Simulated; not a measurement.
Cd⁺ (Z = 48, 47 electrons) in the configuration [Kr] 4d10 5s1. Theory: Dirac Kohn-Sham, PBEsol, spin-unpolarised, spherical densities, finite nucleus (computed with the in-house radial solver).

```
Z 48
configuration [Kr] 4d10 5s1
relativity Dirac
functional pbe_sol,pbe_sol
spin unpolarised
j_filling energy
nucleus finite rms 4.6087 fm
c 137.035999084
```

The run was one of a batch (task.json lists them), launched with:
```bash
python run_ks.py task.json out
```

Wanted: the electron density ρ(r) on a logarithmic scale.

The density falls from 110000 electrons/bohr³ at the inner end (r = 0.0010 bohr) to 0.001 at r = 3.85 bohr, a common measure of the size of an atom or ion. The highest occupied orbital, 5s (⟨r⟩ = 2.63 bohr, −13.1 eV), is also the most diffuse and sets the fall-off far out: over the last part drawn ln ρ falls by 1.9 per bohr, against 2√(−2ε) = 2.0 for the pure exponential. The steps in the slope mark the shells; the radial density has its minima at 0.042, 0.18 and 0.62 bohr.

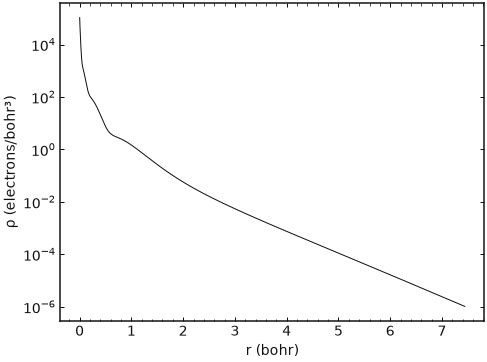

Run time: the run behind this took 0.15 s of wall time on one thread of Arm Neoverse N1. The host was shared with other jobs, which can slow a run.
